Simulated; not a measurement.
# Relaxation around an Al interstitial in Al₂HgS₄

An Al interstitial in Al₂HgS₄, a crystal with space group Fd3̄m: charge state +3, in a supercell of 57 atoms. The atoms were relaxed with PBEsol.

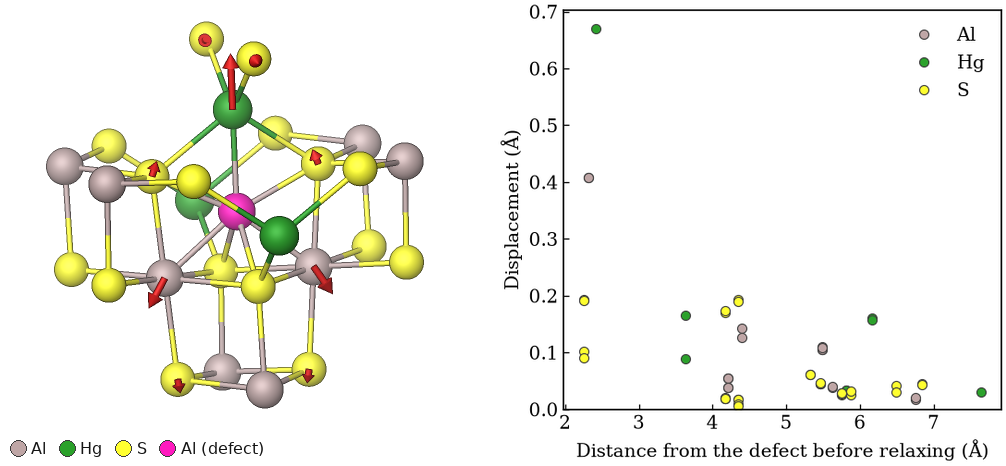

Left: the surroundings of the defect before relaxing, with arrows 2 times as long as the displacements. Right: how far each other atom moves.

The nearest neighbours of the Al atom are four S, two Al and one Hg. Some of them move toward it and others away: S from 2.25–2.26 Å to 2.22–2.28 Å; Al from 2.32 Å to 2.79 Å; Hg from 2.41 Å to 2.95 Å. Al itself leaves the site's centre by 0.13 Å. The largest displacement of another atom is 0.67 Å; beyond 5.1 Å, half the shortest distance between a defect and its periodic image, no atom moves by more than 0.17 Å.

Measured cost: 93 s on 4 threads of Arm Neoverse V2, shared host (relaxation of atoms, PBEsol, Al17Hg8S32, 57 atoms, charge +3, k-mesh 1×1×1, cutoff 420 eV).
